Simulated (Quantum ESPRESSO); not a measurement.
# Vibrational modes of CdBr₂

CdBr₂ in the trigonal space group R3̄m, a = 3.917 Å and c = 18.284 Å. Drawn are three of the zone-centre modes. The arrows give direction and relative size of each atom's displacement. Modes computed with LDA in Quantum ESPRESSO (a plane-wave cutoff of 544 eV and 6 × 6 × 6 k-points), at the computed lattice constants.

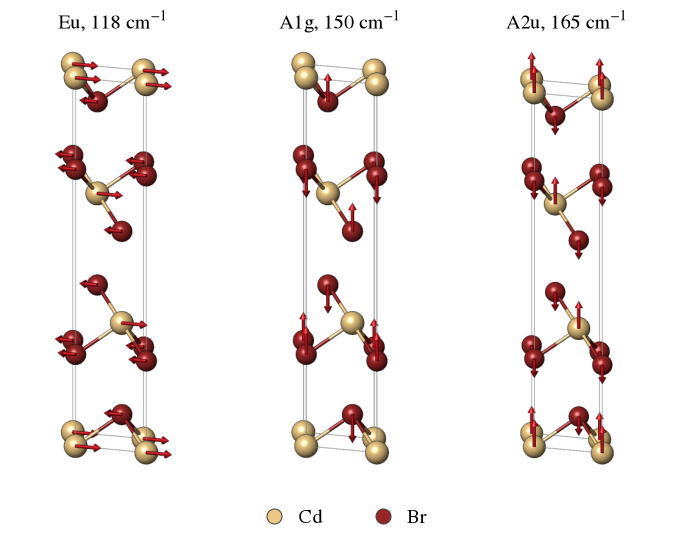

- The Eu mode at 118 cm⁻¹ is twofold, so the motion can also point elsewhere; in it Cd has 59 % of the kinetic energy. It absorbs infrared light.
- The A1g mode at 150 cm⁻¹: only Br atoms move. It absorbs no infrared light.
- The A2u mode at 165 cm⁻¹: Cd has 59 % of the kinetic energy. It absorbs infrared light.
- For polar vibrations these are the transverse frequencies; the longitudinal partner, which the crystal's own electric field lifts, lies higher.

Wall times in the study that this comes from, which may hold more runs than are used here (LDA, CdBr2, 3 atoms, k-mesh 6×6×6, cutoff 40 Ry), on shared hosts:

| program | run | hardware | wall time |
| --- | --- | --- | --- |
| Quantum ESPRESSO's pw.x | SCF | 4 MPI ranks of Intel Xeon Platinum 8488C (Sapphire Rapids) | 13 s |
| Quantum ESPRESSO's ph.x | phonons by linear response | 4 MPI ranks of Intel Xeon Platinum 8488C (Sapphire Rapids) | 4.7 min |
| Quantum ESPRESSO's dynmat.x | zone-centre modes, IR and Raman | 1 thread of Intel Xeon Platinum 8488C (Sapphire Rapids) | 0.67 s |

Each time is that of one step. Some steps read the files of earlier runs, which need not all be listed here.

[This study's Quantum ESPRESSO runs used version 7.5.]
